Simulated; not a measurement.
## Molecular dynamics of C$_{4}$H$_{6}$O

The run: molecular dynamics of C$_{4}$H$_{6}$O. Method and program: UKS BLYP/def2-SVP.

The geometry comes from this level: PBE0-D4/def2-TZVP. Figures and captions count atoms from 1; the log counts them from 0 in places.

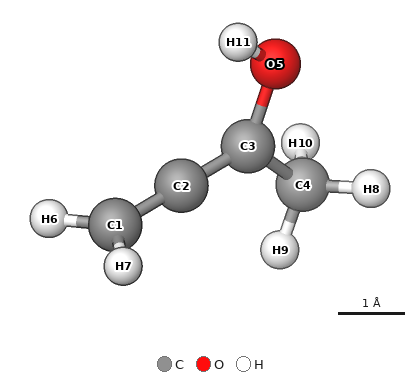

Figure 1. The starting structure (ball-and-stick view, seen at a tilt; atoms are numbered from 1 in the order of the input).

### The input
```yaml
crystal:
  periodic: [false, false, false]
  atoms:
    - {symbol: C, position_ang: [-0.883230, 1.596293, -1.107377]}
    - {symbol: C, position_ang: [-0.377123, 0.531640, -0.553974]}
    - {symbol: C, position_ang: [0.132254, -0.536251, 0.003464]}
    - {symbol: C, position_ang: [0.759311, -0.565469, 1.352880]}
    - {symbol: O, position_ang: [0.148637, -1.767590, -0.596503]}
    - {symbol: H, position_ang: [-1.927309, 1.870978, -0.972450]}
    - {symbol: H, position_ang: [-0.283748, 2.260268, -1.726716]}
    - {symbol: H, position_ang: [1.797756, -0.899080, 1.274956]}
    - {symbol: H, position_ang: [0.734326, 0.420470, 1.813107]}
    - {symbol: H, position_ang: [0.230344, -1.275021, 1.995101]}
    - {symbol: H, position_ang: [-0.265720, -1.693338, -1.461889]}
basis:
  gaussian: {orbitals: def2-SVP}
magnetization: {spin_polarized: true, initial_magnetization: 0}
hamiltonian: {xc: {name: BLYP}}
md: {timestep: 1 fs, n_steps: 50, ensemble: nvt_langevin, temperature: 1500, initial_velocities: maxwell_boltzmann, friction: 0.01, seed: 373}
```

Launch command:
```bash
dft run in.yaml --threads 4 --pin off --events-out ev --progress --plain --max-ram 10444MiB
```

### Log
```
Functional definition: BLYP
  name "BLYP"
  cite "Becke, Phys. Rev. A 38, 3098 (1988) doi:10.1103/PhysRevA.38.3098"
  cite "Lee, Yang & Parr, Phys. Rev. B 37, 785 (1988) doi:10.1103/PhysRevB.37.785"
  parameter beta = 0.0042
  parameter a = 0.04918
  parameter b = 0.132
  parameter c = 0.2533
  parameter d = 0.349
  exchange = b88_x(beta = beta)
  correlation = lyp_c(a = a, b = b, c = c, d = d)
1123 factors; their error is unknown
mean field evaluation 1: about -6272.2857 eV, gradient 4.8e1 eV
mean field evaluation 2: about -6262.8206 eV, gradient 6.5e1 eV
mean field evaluation 4: about -6283.8315 eV, gradient 4.9e0 eV
mean field evaluation 8: about -6283.8852 eV, gradient 1.9e-1 eV
mean field evaluation 16: about -6283.8854 eV, gradient 4.6e-5 eV
mean field -6283.88540743 eV, -230.9285293524 hartree, gradient 4.6e-5 eV, S^2 0.000000; 0 other end points of the search recorded, 0 dependent functions left out
the calculation of the forces begins
reference -6283.88570251 eV, -230.9285401964 hartree; 19, 19 occupied and 81, 81 virtual orbitals, 1123 factors
md step     0: t =     0.00 fs  T =  1363.6 K  F+E_penalty+E_count = -6283.88540743 eV  E_kin = 1.938900 eV  (31 SCF iters)
these checks for a lower state are left out or cut short: starts, cluster_reference, orbital_swaps, neighbouring_geometries, increment
1123 factors; their error is unknown
mean field -6283.48281194 eV, -230.9137342413 hartree, gradient 1.7e-5 eV, S^2 0.000000; 0 other end points of the search recorded, 0 dependent functions left out
the calculation of the forces begins
reference -6283.48310828 eV, -230.9137451314 hartree; 19, 19 occupied and 81, 81 virtual orbitals, 1123 factors
md step     1: t =     1.00 fs  T =  1101.9 K  F+E_penalty+E_count = -6283.48281194 eV  E_kin = 1.566776 eV  (32 SCF iters)
[... from here on the SCF iterations and repeated set-up lines of each step are left out, up to the last step ...]
md step     2: t =     2.00 fs  T =   780.2 K  F+E_penalty+E_count = -6282.99777038 eV  E_kin = 1.109336 eV  (33 SCF iters)
md step     3: t =     3.00 fs  T =   879.8 K  F+E_penalty+E_count = -6283.16777142 eV  E_kin = 1.250886 eV  (34 SCF iters)
md step     4: t =     4.00 fs  T =   949.1 K  F+E_penalty+E_count = -6283.32934651 eV  E_kin = 1.349452 eV  (34 SCF iters)
md step     5: t =     5.00 fs  T =   756.3 K  F+E_penalty+E_count = -6283.10843017 eV  E_kin = 1.075378 eV  (34 SCF iters)
md step     6: t =     6.00 fs  T =   532.6 K  F+E_penalty+E_count = -6282.78742544 eV  E_kin = 0.757338 eV  (36 SCF iters)
md step     7: t =     7.00 fs  T =   431.2 K  F+E_penalty+E_count = -6282.62567599 eV  E_kin = 0.613042 eV  (35 SCF iters)
md step     8: t =     8.00 fs  T =   426.7 K  F+E_penalty+E_count = -6282.68666861 eV  E_kin = 0.606641 eV  (35 SCF iters)
md step     9: t =     9.00 fs  T =   645.3 K  F+E_penalty+E_count = -6282.93370270 eV  E_kin = 0.917554 eV  (35 SCF iters)
md step    10: t =    10.00 fs  T =   880.3 K  F+E_penalty+E_count = -6283.25843267 eV  E_kin = 1.251727 eV  (33 SCF iters)
md step    11: t =    11.00 fs  T =   951.4 K  F+E_penalty+E_count = -6283.38416704 eV  E_kin = 1.352695 eV  (35 SCF iters)
md step    12: t =    12.00 fs  T =   765.9 K  F+E_penalty+E_count = -6283.12800352 eV  E_kin = 1.088945 eV  (35 SCF iters)
md step    13: t =    13.00 fs  T =   592.5 K  F+E_penalty+E_count = -6282.79648918 eV  E_kin = 0.842395 eV  (35 SCF iters)
md step    14: t =    14.00 fs  T =   604.6 K  F+E_penalty+E_count = -6282.85564685 eV  E_kin = 0.859721 eV  (36 SCF iters)
md step    15: t =    15.00 fs  T =   708.3 K  F+E_penalty+E_count = -6283.08452684 eV  E_kin = 1.007076 eV  (34 SCF iters)
md step    16: t =    16.00 fs  T =   696.4 K  F+E_penalty+E_count = -6283.02070654 eV  E_kin = 0.990154 eV  (35 SCF iters)
md step    17: t =    17.00 fs  T =   563.5 K  F+E_penalty+E_count = -6282.74956552 eV  E_kin = 0.801254 eV  (35 SCF iters)
md step    18: t =    18.00 fs  T =   432.5 K  F+E_penalty+E_count = -6282.47702961 eV  E_kin = 0.614925 eV  (36 SCF iters)
md step    19: t =    19.00 fs  T =   328.7 K  F+E_penalty+E_count = -6282.33933989 eV  E_kin = 0.467349 eV  (36 SCF iters)
md step    20: t =    20.00 fs  T =   345.2 K  F+E_penalty+E_count = -6282.38409985 eV  E_kin = 0.490781 eV  (36 SCF iters)
md step    21: t =    21.00 fs  T =   487.3 K  F+E_penalty+E_count = -6282.60509825 eV  E_kin = 0.692877 eV  (37 SCF iters)
md step    22: t =    22.00 fs  T =   765.8 K  F+E_penalty+E_count = -6282.93398606 eV  E_kin = 1.088831 eV  (35 SCF iters)
md step    23: t =    23.00 fs  T =   867.6 K  F+E_penalty+E_count = -6283.18156214 eV  E_kin = 1.233641 eV  (34 SCF iters)
md step    24: t =    24.00 fs  T =   964.1 K  F+E_penalty+E_count = -6283.18861770 eV  E_kin = 1.370754 eV  (34 SCF iters)
md step    25: t =    25.00 fs  T =   851.4 K  F+E_penalty+E_count = -6282.97614625 eV  E_kin = 1.210568 eV  (35 SCF iters)
md step    26: t =    26.00 fs  T =   717.2 K  F+E_penalty+E_count = -6282.90981084 eV  E_kin = 1.019707 eV  (33 SCF iters)
md step    27: t =    27.00 fs  T =   895.2 K  F+E_penalty+E_count = -6283.12107086 eV  E_kin = 1.272889 eV  (33 SCF iters)
md step    28: t =    28.00 fs  T =   902.5 K  F+E_penalty+E_count = -6283.12679876 eV  E_kin = 1.283195 eV  (34 SCF iters)
md step    29: t =    29.00 fs  T =   722.1 K  F+E_penalty+E_count = -6282.84522228 eV  E_kin = 1.026738 eV  (33 SCF iters)
md step    30: t =    30.00 fs  T =   475.3 K  F+E_penalty+E_count = -6282.47092778 eV  E_kin = 0.675833 eV  (33 SCF iters)
md step    31: t =    31.00 fs  T =   306.3 K  F+E_penalty+E_count = -6282.22857512 eV  E_kin = 0.435581 eV  (33 SCF iters)
md step    32: t =    32.00 fs  T =   332.6 K  F+E_penalty+E_count = -6282.24077328 eV  E_kin = 0.472946 eV  (33 SCF iters)
md step    33: t =    33.00 fs  T =   445.0 K  F+E_penalty+E_count = -6282.49881996 eV  E_kin = 0.632657 eV  (35 SCF iters)
md step    34: t =    34.00 fs  T =   632.7 K  F+E_penalty+E_count = -6282.78987827 eV  E_kin = 0.899645 eV  (35 SCF iters)
md step    35: t =    35.00 fs  T =   703.8 K  F+E_penalty+E_count = -6282.89041433 eV  E_kin = 1.000764 eV  (35 SCF iters)
md step    36: t =    36.00 fs  T =   744.3 K  F+E_penalty+E_count = -6282.88783283 eV  E_kin = 1.058323 eV  (34 SCF iters)
md step    37: t =    37.00 fs  T =   758.8 K  F+E_penalty+E_count = -6282.84414348 eV  E_kin = 1.078976 eV  (33 SCF iters)
md step    38: t =    38.00 fs  T =   761.2 K  F+E_penalty+E_count = -6282.82267800 eV  E_kin = 1.082346 eV  (34 SCF iters)
md step    39: t =    39.00 fs  T =   929.1 K  F+E_penalty+E_count = -6283.10901768 eV  E_kin = 1.321008 eV  (34 SCF iters)
md step    40: t =    40.00 fs  T =   975.9 K  F+E_penalty+E_count = -6283.33747041 eV  E_kin = 1.387642 eV  (35 SCF iters)
md step    41: t =    41.00 fs  T =   953.9 K  F+E_penalty+E_count = -6283.20522723 eV  E_kin = 1.356312 eV  (35 SCF iters)
md step    42: t =    42.00 fs  T =   715.1 K  F+E_penalty+E_count = -6282.81238913 eV  E_kin = 1.016832 eV  (34 SCF iters)
md step    43: t =    43.00 fs  T =   531.4 K  F+E_penalty+E_count = -6282.55286846 eV  E_kin = 0.755611 eV  (35 SCF iters)
md step    44: t =    44.00 fs  T =   660.4 K  F+E_penalty+E_count = -6282.62735666 eV  E_kin = 0.938943 eV  (36 SCF iters)
md step    45: t =    45.00 fs  T =   750.7 K  F+E_penalty+E_count = -6282.72411758 eV  E_kin = 1.067433 eV  (34 SCF iters)
md step    46: t =    46.00 fs  T =   744.1 K  F+E_penalty+E_count = -6282.73752715 eV  E_kin = 1.058010 eV  (35 SCF iters)
md step    47: t =    47.00 fs  T =   824.2 K  F+E_penalty+E_count = -6282.81830662 eV  E_kin = 1.171917 eV  (35 SCF iters)
md step    48: t =    48.00 fs  T =   901.7 K  F+E_penalty+E_count = -6283.01151794 eV  E_kin = 1.282147 eV  (35 SCF iters)
md step    49: t =    49.00 fs  T =  1073.1 K  F+E_penalty+E_count = -6283.11075657 eV  E_kin = 1.525787 eV  (34 SCF iters)
these checks for a lower state are left out or cut short: starts, cluster_reference, orbital_swaps, neighbouring_geometries, increment
1123 factors; their error is unknown
mean field -6283.00298212 eV, -230.8961008206 hartree, gradient 1.0e-5 eV, S^2 0.000000; 0 other end points of the search recorded, 0 dependent functions left out
the calculation of the forces begins
reference -6283.00328560 eV, -230.8961119733 hartree; 19, 19 occupied and 81, 81 virtual orbitals, 1123 factors
1123 factors; their error is unknown
mean field evaluation 416: about -6283.0303 eV, gradient 2.3e0 eV
mean field -6283.00298212 eV, -230.8961008206 hartree, gradient 1.7e-5 eV, S^2 0.000000; 1 other end points of the search recorded, 0 dependent functions left out
the calculation of the forces begins
reference -6283.00328560 eV, -230.8961119733 hartree; 19, 19 occupied and 81, 81 virtual orbitals, 1123 factors
md step    50: t =    50.00 fs  T =  1092.3 K  F+E_penalty+E_count = -6283.00298212 eV  E_kin = 1.553043 eV  (35 SCF iters)
```

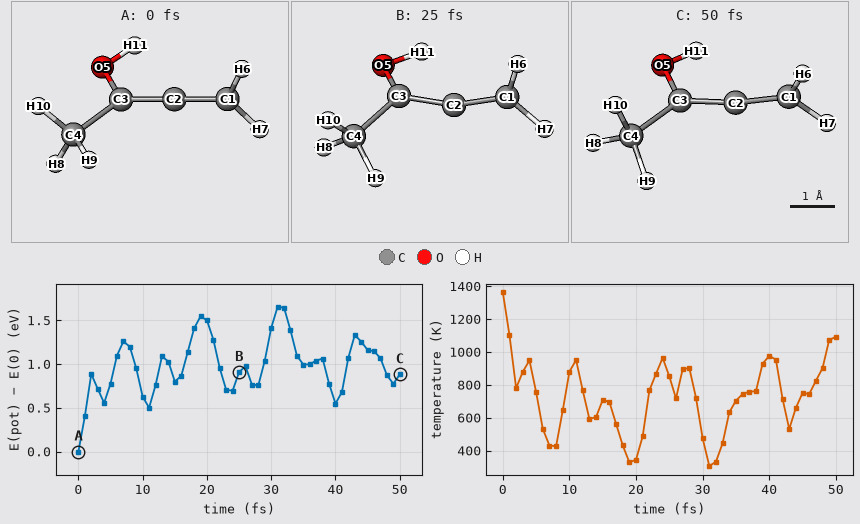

Figure 2. Frames of the molecular dynamics (ball-and-stick, seen at an oblique angle) above the curves, on which the letters mark them. The trajectory kept here has 51 frames over 50 fs. The temperature starts at 1364 K, ranges from 306 to 1364 K and averages 746 K over the second half. The potential energy ends 0.882 eV above its first value. After an unweighted best fit of the last frame on the first, the root-mean-square displacement is 0.35 Å, and H8 has moved furthest (0.64 Å).

```
Total energy: -6283.00328560 eV, -230.8961119733 hartree
Atom 0 at    -0.820919     1.684155    -1.092521 Å, force     8.133220    -2.862048    -0.520842 eV/Å
Atom 1 at    -0.195296     0.582109    -0.570483 Å, force    -1.412110     1.137716    -0.398756 eV/Å
Atom 2 at     0.194355    -0.570664     0.021686 Å, force    -0.196508     2.707075     0.933362 eV/Å
Atom 3 at     0.547427    -0.595969     1.563344 Å, force     0.436612     0.200151    -0.350404 eV/Å
Atom 4 at     0.192585    -1.759000    -0.619996 Å, force     0.422024    -1.262778     0.043258 eV/Å
Atom 5 at    -1.728993     2.022939    -1.031684 Å, force    -6.350989     1.376009     0.919662 eV/Å
Atom 6 at    -0.232277     2.422873    -1.723871 Å, force     0.028419    -0.574970     0.439132 eV/Å
Atom 7 at     1.209748    -1.491439     1.790133 Å, force    -0.291414     0.749910    -0.201746 eV/Å
Atom 8 at     1.053804     0.406094     1.986474 Å, force    -1.144452    -1.931064    -0.991749 eV/Å
Atom 9 at    -0.437081    -0.813280     2.065309 Å, force     0.550933     0.338541     0.138338 eV/Å
Atom 10 at     0.111111    -1.615181    -1.581855 Å, force    -0.175734     0.121458    -0.010254 eV/Å
Dipole moment:    -0.023723    -0.012141    -0.080029 e Å
```

### Trajectory as extended XYZ (Å, eV, eV/Å), 9 of the 51 frames kept, from step=0 to step=50
```
11
Properties=species:S:1:pos:R:3:forces:R:3 step=0 time_fs=0.0 energy=-6283.88541 temperature=1363.6
C    -0.8832    1.5963   -1.1074   -0.2075   0.4317  -0.2297
C    -0.3771    0.5316   -0.5540   -0.0597   0.1556  -0.0501
C     0.1323   -0.5363    0.0035    0.2150  -0.4576   0.2332
C     0.7593   -0.5655    1.3529    0.0182   0.0650   0.0745
O     0.1486   -1.7676   -0.5965    0.3549  -0.8251   0.3457
H    -1.9273    1.8710   -0.9725   -0.6207   0.2246   0.0385
H    -0.2837    2.2603   -1.7267    0.3028   0.4424  -0.3852
H     1.7978   -0.8991    1.2750    0.5384  -0.1913   0.0051
H     0.7343    0.4205    1.8131    0.0173   0.4822   0.2886
H     0.2303   -1.2750    1.9951   -0.2347  -0.3763   0.3601
H    -0.2657   -1.6933   -1.4619   -0.3240   0.0488  -0.6807
11
Properties=species:S:1:pos:R:3:forces:R:3 step=6 time_fs=6.0 energy=-6282.78743 temperature=532.6
C    -0.8566    1.6081   -1.1122   -3.1192   1.1206  -0.5289
C    -0.2931    0.5929   -0.5574    0.5723  -2.6677   0.7508
C     0.0566   -0.5645    0.0160    1.2070   0.5600  -0.0594
C     0.7101   -0.5845    1.3447    0.6916   1.6772   3.1564
O     0.1699   -1.7981   -0.6066   -0.7821   0.3684  -0.4578
H    -2.0835    1.6752   -0.9268    2.8252   0.5544  -0.8215
H    -0.2287    2.2242   -1.7970   -0.8164   0.4426   0.1889
H     1.8177   -0.8552    1.3241   -1.0734  -1.2858  -0.1139
H     1.0446    0.5132    1.6744   -1.6834  -1.4307  -0.2485
H    -0.0078   -1.1186    2.1997    2.0879   1.0555  -1.7495
H    -0.2975   -1.6697   -1.4598    0.0905  -0.3944  -0.1165
11
Properties=species:S:1:pos:R:3:forces:R:3 step=12 time_fs=12.0 energy=-6283.12800 temperature=765.9
C    -0.8725    1.6291   -1.1101    4.4369  -1.9086  -0.1562
C    -0.2026    0.5887   -0.5420   -2.1153   0.8736  -1.5575
C     0.0107   -0.6049    0.0216    2.0742   1.0020   0.4759
C     0.7151   -0.5543    1.3779    2.1671   0.4595  -3.5030
O     0.1836   -1.8009   -0.6353   -1.2237  -0.1757  -1.0458
H    -1.8973    1.6711   -1.0076   -2.8755   0.5676   0.1761
H    -0.2942    2.2420   -1.8489   -0.5831   0.2314   0.5536
H     1.6462   -1.1638    1.3284   -0.0271   0.1999   0.0031
H     0.9399    0.4853    1.5694    0.2908   0.6283   0.4840
H     0.1276   -0.9432    2.0861   -2.7143  -1.7987   3.5696
H    -0.2844   -1.7336   -1.5254    0.5700  -0.0792   1.0002
11
Properties=species:S:1:pos:R:3:forces:R:3 step=19 time_fs=19.0 energy=-6282.33934 temperature=328.7
C    -0.8254    1.6079   -1.1195   -3.3526   0.6832  -0.0167
C    -0.1808    0.6167   -0.5313   -1.1352  -2.0367  -0.1837
C     0.0152   -0.6312    0.0635    0.4598   3.9190  -1.6904
C     0.7341   -0.5361    1.3776   -4.1466  -1.1471   2.6248
O     0.1696   -1.7805   -0.6712    0.2177  -0.6793   1.5574
H    -2.0982    1.8425   -1.1020    3.0199  -1.0027   0.3152
H    -0.4234    2.4085   -1.7438    0.7288   0.2004  -0.0738
H     1.3564   -1.3865    1.2954    2.4725  -0.6162   0.5495
H     0.9122    0.5130    1.6555    1.1526  -0.2452  -0.2168
H     0.0402   -0.8713    2.3705    1.0227   0.4473  -2.2334
H    -0.1767   -1.7147   -1.5649   -0.4395   0.4772  -0.6322
11
Properties=species:S:1:pos:R:3:forces:R:3 step=25 time_fs=25.0 energy=-6282.97615 temperature=851.4
C    -0.8244    1.6049   -1.1197    4.7114   0.8039   0.0722
C    -0.1989    0.5945   -0.5281   -0.8236   0.0639  -0.7994
C     0.0464   -0.5778    0.0590    0.9693   0.3008  -0.2975
C     0.6763   -0.5491    1.4367    4.3523   0.0297  -2.9066
O     0.1697   -1.7831   -0.6730   -0.3393   1.2454   0.0574
H    -1.8166    1.7039   -1.1105   -4.9179   0.1526   0.2458
H    -0.3689    2.5693   -1.5120    0.2843  -1.0365   0.0141
H     1.5174   -1.3850    1.3741   -1.1370   1.4578   0.3625
H     1.1724    0.4764    1.6334   -0.5554  -1.3354  -0.2326
H     0.0872   -0.7751    2.2245   -2.6508  -1.0463   3.1107
H    -0.0863   -1.4750   -1.5823    0.1065  -0.6357   0.3734
11
Properties=species:S:1:pos:R:3:forces:R:3 step=31 time_fs=31.0 energy=-6282.22858 temperature=306.3
C    -0.7732    1.6051   -1.1132   -4.5199  -1.4828   0.7156
C    -0.2263    0.5740   -0.5345   -0.2459   1.6804  -1.0008
C     0.0999   -0.5156    0.0546    1.5061  -3.8969   1.3134
C     0.6712   -0.5573    1.4478   -2.8466  -1.2302   1.6001
O     0.1639   -1.7714   -0.6698    0.1383   2.0110   0.1565
H    -2.0697    1.4261   -1.1210    3.3191   1.4474  -0.1658
H    -0.2373    2.4977   -1.3243    0.2684   1.2782  -1.0212
H     1.5523   -1.1431    1.5360    0.8129  -2.3991  -0.2990
H     1.2678    0.2914    1.6019   -0.0097   2.8391   0.8155
H    -0.0913   -0.8441    2.3583    1.6587   0.7825  -1.9116
H     0.0339   -1.3611   -1.5591   -0.0813  -1.0297  -0.2028
11
Properties=species:S:1:pos:R:3:forces:R:3 step=38 time_fs=38.0 energy=-6282.82268 temperature=761.2
C    -0.7898    1.5994   -1.1018    5.5659   2.7279  -0.2742
C    -0.2577    0.5724   -0.5461    1.7952  -2.5046   1.8095
C     0.1589   -0.5497    0.0650   -0.6289   1.1402  -1.2240
C     0.6703   -0.5816    1.4851    1.6405   1.6470   0.1612
O     0.1505   -1.7232   -0.6588    0.9095  -1.2657   1.2988
H    -1.7552    1.5246   -1.1955   -6.4508   0.6273  -0.6353
H    -0.1839    2.5327   -1.3673   -0.7531  -0.9331  -0.3511
H     1.4963   -1.3814    1.6131   -0.8406   1.1045  -0.1890
H     1.0756    0.5542    1.6969   -0.5883  -2.6750  -0.1562
H    -0.1079   -0.7693    2.2271   -0.4376  -0.2673   0.4001
H     0.1309   -1.5520   -1.6009   -0.2119   0.3989  -0.8399
11
Properties=species:S:1:pos:R:3:forces:R:3 step=44 time_fs=44.0 energy=-6282.62736 temperature=660.4
C    -0.7860    1.6508   -1.0870   -2.1321  -1.1360   0.2650
C    -0.2180    0.5375   -0.5403   -1.8938   3.9163  -1.4698
C     0.1933   -0.5755    0.0239   -0.2339   1.9882   1.7023
C     0.6370   -0.5840    1.5219   -3.2018  -2.6423  -1.2247
O     0.1555   -1.7035   -0.6372    0.8896  -4.0748  -0.1631
H    -2.0690    1.9273   -1.2723    3.3089  -1.1203   1.0001
H    -0.2271    2.4810   -1.5306    0.4439   0.0468  -0.2571
H     1.2649   -1.4543    1.7091    1.0573   0.1476   0.1781
H     0.8684    0.3988    1.7529    1.6261   2.1875   0.8322
H    -0.2596   -0.7787    2.2033    0.3350  -0.0553  -0.6750
H     0.1415   -1.7016   -1.6059   -0.1992   0.7422  -0.1881
11
Properties=species:S:1:pos:R:3:forces:R:3 step=50 time_fs=50.0 energy=-6283.00298 temperature=1092.3
C    -0.8209    1.6842   -1.0925    8.1332  -2.8620  -0.5208
C    -0.1953    0.5821   -0.5705   -1.4121   1.1377  -0.3988
C     0.1944   -0.5707    0.0217   -0.1965   2.7071   0.9334
C     0.5474   -0.5960    1.5633    0.4366   0.2002  -0.3504
O     0.1926   -1.7590   -0.6200    0.4220  -1.2628   0.0433
H    -1.7290    2.0229   -1.0317   -6.3510   1.3760   0.9197
H    -0.2323    2.4229   -1.7239    0.0284  -0.5750   0.4391
H     1.2097   -1.4914    1.7901   -0.2914   0.7499  -0.2017
H     1.0538    0.4061    1.9865   -1.1445  -1.9311  -0.9917
H    -0.4371   -0.8133    2.0653    0.5509   0.3385   0.1383
H     0.1111   -1.6152   -1.5819   -0.1757   0.1215  -0.0103
```

### Summary

- outcome: finished
- mean temperature over the second half: 746 K
- trajectory: 50 steps, 50 fs
- ensemble: nvt_langevin
- temperature in the input: 1500 K
- time step: 1 fs
- potential energy (last step): −6283.0033 eV
- SCF solution under orbital rotations (last step): stable
- largest force (length of the vector) (last step): 8.638 eV/Å
- dipole moment (last step): 0.41 D
- hardware: 4 threads of Intel Xeon @ 2.60GHz, 23 GiB of memory available, shared host
- wall time: 53 s (CPU time 3.3 min)
- peak memory: 0.45 GiB

### Notes

So short a trajectory is not equilibrated. The logged temperature at the start can lie below the typed one, since it is counted over all degrees of freedom. The temperature stays far from the 1500 K of the thermostat over the second half: the run isn't equilibrated.
